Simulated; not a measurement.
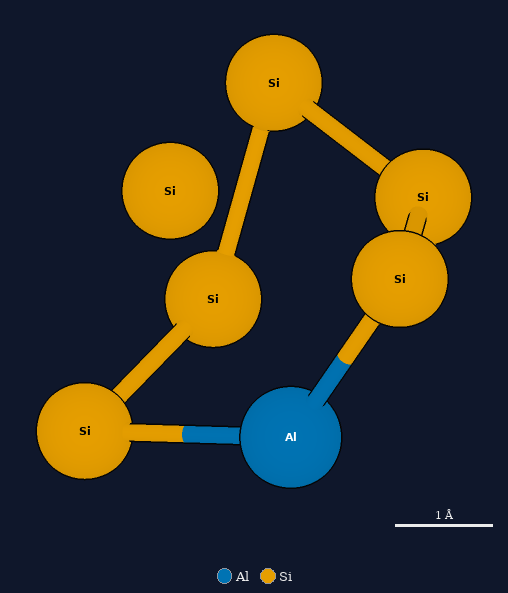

Figure 1. The structure as given in the input (ball-and-stick view, seen at a tilt). Sticks mark near contacts. Bond lengths as drawn: Al–Si 2.43 Å and Si–Si 2.28 to 2.35 Å.

**Single-point calculation, with input and output: AlSi$_{6}$**

System: AlSi$_{6}$, multiplicity 2.
Method: UKS PBE0-D4/def2-SVP.

The geometry comes from this level: B3LYP-D4/def2-SVP.

### Input file
```yaml
crystal:
  periodic: [false, false, false]
  atoms:
    - {symbol: Al, position_ang: [-1.475138, 0.696604, 0.867647]}
    - {symbol: Si, position_ang: [1.528846, -0.822059, -1.634644]}
    - {symbol: Si, position_ang: [-0.592264, -1.486338, -0.858129]}
    - {symbol: Si, position_ang: [-1.352225, -1.693255, 1.279998]}
    - {symbol: Si, position_ang: [0.249848, 2.398970, 0.717254]}
    - {symbol: Si, position_ang: [0.473876, 1.243957, -1.234230]}
    - {symbol: Si, position_ang: [1.167067, -0.337879, 0.862093]}
basis:
  gaussian: {orbitals: def2-SVP, initial_orbitals: start.molden}
magnetization: {spin_polarized: true, initial_magnetization: 1}
hamiltonian: {xc: pbe0, dispersion: d4}
output: {orbitals: {seedname: orbitals}}
```

Launched with:
```bash
dft run in.yaml --threads 4 --pin off --events-out ev --progress --plain --max-ram 4787MiB
```

### Output
```
Functional definition: PBE0
  name "PBE0"
  cite "Adamo & Barone, J. Chem. Phys. 110, 6158 (1999) doi:10.1063/1.478522"
  cite "Perdew, Burke & Ernzerhof, Phys. Rev. Lett. 77, 3865 (1996) doi:10.1103/PhysRevLett.77.3865"
  parent pbe
  parameter a = 0.25
  parameter kappa = 0.804
  parameter beta = 0.06672455060314922
  exchange = (1 - a)*pbe_x(kappa = kappa, mu = beta*pi^2/3) + a*exact_x
  correlation = pbe_c(beta = beta)
1154 factors; integrals over basis functions are off by at most 9.3e-4 eV
mean field evaluation 1: about -53765.7820 eV, gradient 7.2e1 eV
mean field evaluation 2: about -53783.0798 eV, gradient 2.8e1 eV
mean field evaluation 4: about -53810.3708 eV, gradient 1.2e1 eV
mean field evaluation 8: about -53820.7460 eV, gradient 3.7e-1 eV
mean field evaluation 16: about -53819.4929 eV, gradient 1.2e1 eV
mean field evaluation 32: about -53820.7612 eV, gradient 5.6e-4 eV
mean field -53820.76119468 eV, -1977.8764928823 hartree, gradient 1.8e-5 eV, S^2 0.765171; 3 other end points of the search recorded, 0 dependent functions left out
reference -53820.76122290 eV, -1977.8764939193 hartree; 49, 48 occupied and 77, 78 virtual orbitals, 1154 factors
Total energy: -53821.37387987 eV, -1977.8990086478 hartree
```

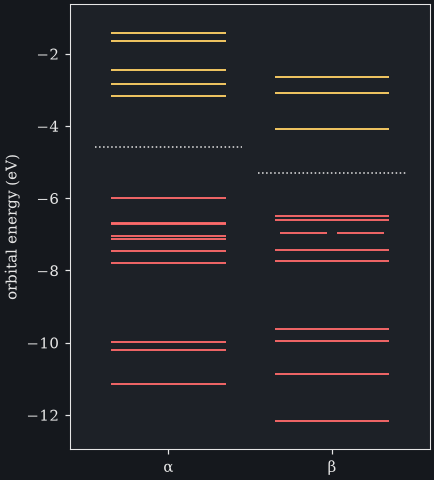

Figure 2. Orbital energies near the frontier for α and β spins; the dotted line parts filled from empty levels, and levels within 0.02 eV of each other stand side by side. α: highest filled −5.99 eV, lowest empty −3.16 eV, 2.83 eV apart; β: highest filled −6.50 eV, lowest empty −4.09 eV, 2.41 eV apart.

### Key numbers

```json
{"quantity": "outcome", "value": "converged"}
{"quantity": "total energy", "value": "−53821.3739 eV"}
{"quantity": "mean-field energy", "value": "−53820.7612 eV"}
{"quantity": "dispersion energy", "value": "−0.6127 eV"}
{"quantity": "⟨S²⟩", "value": "0.765"}
{"quantity": "SCF solution under orbital rotations", "value": "stable"}
{"quantity": "HOMO (either spin)", "value": "−5.99 eV"}
{"quantity": "LUMO (either spin)", "value": "−4.09 eV"}
{"quantity": "hardware", "value": "4 threads of Intel Xeon @ 2.50GHz, 180 GiB of memory available, shared host"}
{"quantity": "wall time", "value": "19 s (CPU time 66 s)"}
{"quantity": "peak memory", "value": "0.52 GiB"}
```
